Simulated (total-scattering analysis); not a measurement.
# Simulated diffraction from liquid Si

600 atoms of liquid Si at 1200 K were simulated by classical molecular dynamics, modified Tersoff potential (Kumagai, Izumi, Hara and Sakai, Comput. Mater. Sci. 39, 457 (2007)). The density is 2.42 g/cm³. All curves are averages over 8.0 ps. How it was made: 600 atoms placed at random at 2.4 g/cm³, melted at 2600 K for 8 ps, cooled at 50 K/ps. This is an undercooled liquid, since Si melts at about 1687 K.

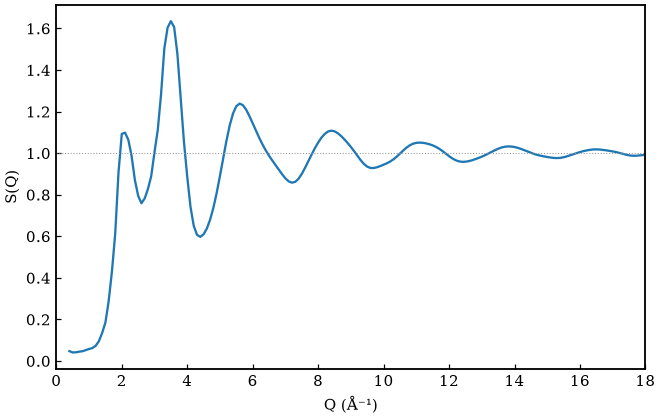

S(Q) has its highest peak at Q = 3.53 Å⁻¹, where it reaches about 1.6. With a single element every pair has the same weight, so X-rays and neutrons give the same S(Q). The nearest neighbours lie 2.38 Å apart. A smaller peak comes before it, at 2.1 Å⁻¹. Further peaks follow at 5.6 and 8.4 Å⁻¹, lower and lower as S(Q) settles to 1. Beyond 6 Å⁻¹ the maxima of the curve follow one another every 2.72 Å⁻¹ or so. Such a ripple comes from one sharp distance of about 2π/2.72 = 2.3 Å: the nearest Si–Si pairs, 2.38 Å apart.

Measured cost: 4.2 min on 1 thread of Arm Neoverse V2, shared host (LAMMPS, dynamics of 91728 steps in all, Si, 600 atoms).
